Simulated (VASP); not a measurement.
# Structure of VSb₂

VSb₂ in the tetragonal space group I4/mcm; a = 6.508 Å and c = 5.526 Å. This is the relaxed structure, by LDA+U in VASP.

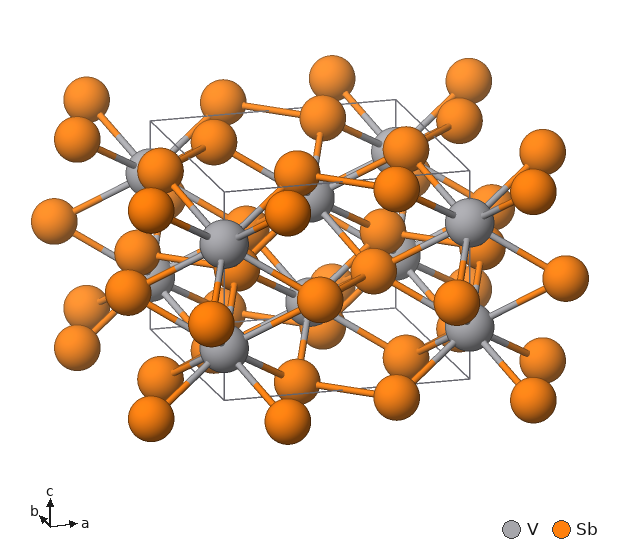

The frame is the conventional cell. Atoms beyond the cell are drawn where they complete the neighbours of those inside.

## Exercises

1. How many Sb atoms surround each V, and how are they arranged?
2. And seen from Sb: to which atoms is it bound?

## Answers

1. Eight Sb, at the corners of a square antiprism, 2.82 Å away.
2. To one Sb and four V.

The run (VASP, cell relaxation, LDA+U, spin-polarised, VSb2, 6 atoms, k-mesh 8×8×8, cutoff 450 eV) took 3.6 min on 4 MPI ranks of Intel Xeon 6975P-C (Granite Rapids), shared host.
